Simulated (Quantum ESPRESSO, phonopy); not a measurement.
## BP: energy less the reference against volume, fitted and tested on a withheld row

System: BP, 1 B and 1 P in the cell, space group F-43m. From the study “BP (F-43m): phonons against volume”.

Method: DFT LDA, scalar-relativistic, plane waves, GBRV ultrasoft pseudopotentials (Quantum ESPRESSO 7.5). Settings shared by all rows: cutoff 40 Ry. The supercell is 7.9 Å across at its narrowest and was not tested against a larger one: only its own wavevectors are exact, and acoustic branches between them, with the entropy at low temperature, can be off.

Computed values, one withheld:

| volume (Å³/atom) | energy less the reference (meV/atom) |
| --- | --- |
| 10.999 | 5.93 |
| 11.169 | 1.46 |
| 11.339 | 0.00 |
| 11.51 | 1.34 |
| 11.68 | ? |
| 11.906 | 14.24 |

**Question.** Choose a law, fit it, and give the withheld energy less the reference (volume = 11.68 Å³/atom).

**Law.** Energy against volume follows the Birch–Murnaghan form, which is a polynomial in the Eulerian strain: second order (which fixes B′ at 4), a parabola in t = (V/11.51)^(−2/3) − 1. In symbols, E = c0 + c1 t + c2 t², with energy less the reference in meV/atom.

**Fit.** Least squares on 5 rows gives c0 = 1.3471, c1 = -272.334 and c2 = 13713.8.

| volume (Å³/atom) | t | computed | fit | computed − fit |
| --- | --- | --- | --- | --- |
| 10.999 | 0.030738 | 5.93 | 5.933 | -0.003 |
| 11.169 | 0.020252 | 1.46 | 1.456 | 0.004 |
| 11.339 | 0.010029 | 0.00 | -0.005 | 0.005 |
| 11.51 | 0 | 1.34 | 1.347 | -0.007 |
| 11.906 | -0.022298 | 14.24 | 14.239 | 0.001 |

The slope vanishes at t = 0.009929, so the minimum lies at V = 11.51 × (1 + t)^(−3/2) = 11.34 Å³/atom. There B = V d²E/dV² = (4/9)(1 + t)² (d²E/dt²) / V = 176 GPa.

**Prediction.** At volume = 11.68 Å³/atom, t = -0.0097269, so the law predicts 5.294 meV/atom. The computed value is 5.27 meV/atom, 0.024 below the prediction. The row lies between fitted rows, so this is an interpolation. The miss is 5.3 times the rms residual of the fit, 0.004.

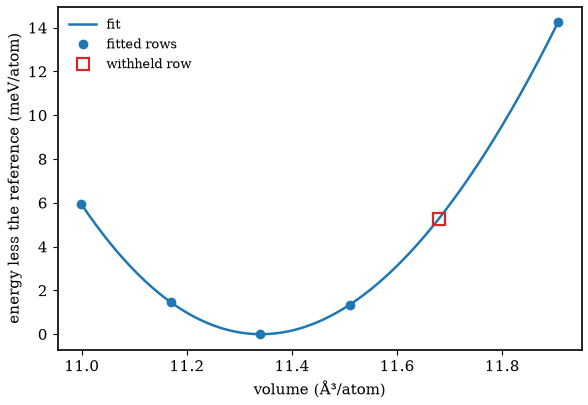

The rows, the fitted law and the withheld row.

Measured cost of this study's runs, whether or not they are used above (LDA, BP, cutoff 40 Ry), on shared hosts:

| program | run | atoms | k-mesh | supercell | hardware | runs | wall time |
| --- | --- | --- | --- | --- | --- | --- | --- |
| Quantum ESPRESSO's pw.x | SCF | 2 | 6×6×6 | – | 8 MPI ranks of Intel Xeon 6975P-C (Granite Rapids) | 1 | 1.5 s |
| Quantum ESPRESSO's pw.x | cell relaxation | 2 | 10×10×10 | – | 8 MPI ranks of Intel Xeon 6975P-C (Granite Rapids) | 1 | 3.3 s |
| Quantum ESPRESSO's pw.x | SCF | 2 | 12×12×12 | – | 8 MPI ranks of Intel Xeon 6975P-C (Granite Rapids) | 6 | 1.8 to 2 s each |
| Quantum ESPRESSO's ph.x | phonons by linear response | 2 | 12×12×12 | – | 8 MPI ranks of Intel Xeon 6975P-C (Granite Rapids) | 6 | 9.2 to 10 s each |
| Quantum ESPRESSO's pw.x | SCF | 54 in the unit cell | 3×3×3 | 3×3×3 | 4 MPI ranks of Intel Xeon 6975P-C (Granite Rapids) | 7 | 5.3 to 6.7 min each |

Each time is that of one step. Some steps read the files of earlier runs, which need not all be listed here.

[Hosts, paths, dates, database ids (printed as entryN), source tags and the programs' standing remarks are cut or masked in the printed files.]

[A step with changed settings may run another functional than the one named; its input shows which.]
